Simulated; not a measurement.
## Electronic structure of TiAl in real space

```cif
data_structure
_symmetry_space_group_name_H-M 'P 1'
_symmetry_Int_Tables_number 1
_cell_length_a 2.7238
_cell_length_b 2.7238
_cell_length_c 4.0591
_cell_angle_alpha 90.000
_cell_angle_beta 90.000
_cell_angle_gamma 90.000
_cell_volume 30.11
loop_
_atom_site_label
_atom_site_type_symbol
_atom_site_fract_x
_atom_site_fract_y
_atom_site_fract_z
_atom_site_occupancy
Ti1 Ti 0.00000 0.00000 0.00000 1
Al1 Al 0.50000 0.50000 0.50000 1
```

Space group P4/mmm; computed pressure about 6 GPa in this cell.

All numbers below come from Kohn-Sham DFT of a periodic cell, PBEsol, built-in PAW.

In a PAW calculation such maps are meaningful between the atoms, not at the nuclei.

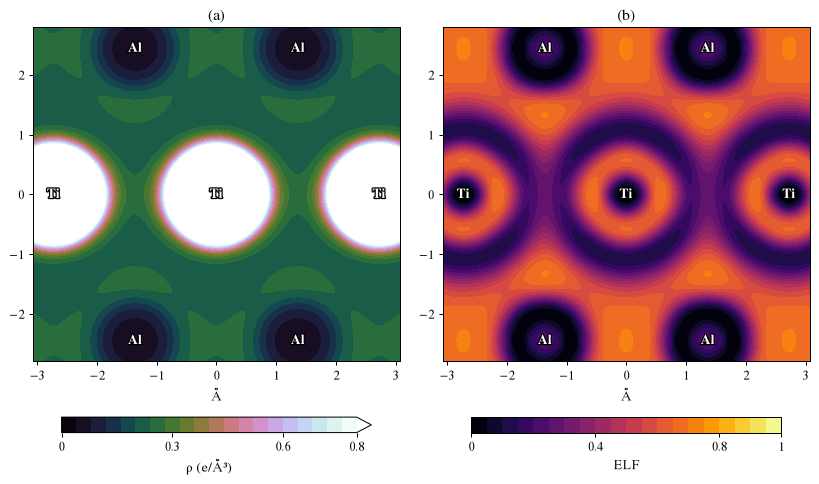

Figure 1. (a) valence electron density; (b) electron localisation function on the (101) plane of the conventional cell.

What does the map show?

Answer.
- The plane passes through Ti and Al nuclei.
- Ti–Ti (2.72 Å): ρ is about 0.25 e/Å³ halfway; the ELF is about 0.25 at the midpoint: no localised pair shows between them.
- Al–Al (2.72 Å): ρ is about 0.24 e/Å³ halfway; the ELF peaks at about 0.70 between the atoms.
- Ti–Al (2.80 Å): ρ at the midpoint is about 0.22 e/Å³; the ELF is about 0.35 at the midpoint.
- Between the atoms the lowest density in this plane is 0.2 e/Å³.
- The features right at Ti lie inside the PAW spheres, where the map follows smoothed inner orbitals and isn't to be read closely.

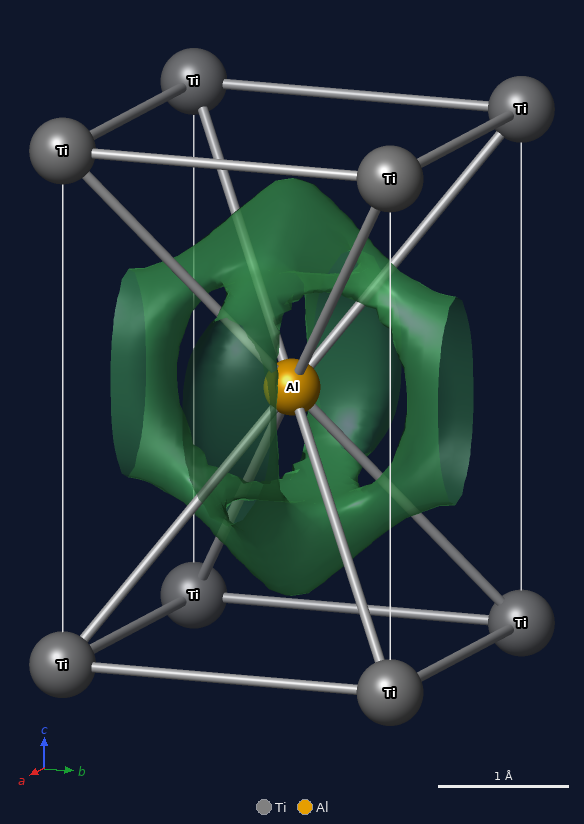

Figure 2. Isosurface of the electron localisation function at 0.65 (green), seen slightly off an axis. Only the valence region is drawn (cores and ρ < 0.01 e/Å³ removed). Sticks mark near contacts.

Where are the electrons localised?

Answer. At this value the surface marks out sheets that run through the cell in two directions, counted in one cell of 2 atoms. Any copies at cell faces, edges or corners count once.

Metal or insulator at this level of theory?

Answer. It is metallic or semimetallic at this level of theory: no gap opens.

The PBEsol band structure behind this (2 atoms in its input) took 1.7 s (wall time) on 2 threads of AMD EPYC 7R43 (Zen 3), with a peak memory of 0.36 GiB. Launch command: `dft run input.yaml --threads 2 --pin off --max-ram 5632MiB --backend cpu --events-out ev --progress --plain --runs-dir out`. The host was shared, so the time is rough. The program was a development build.
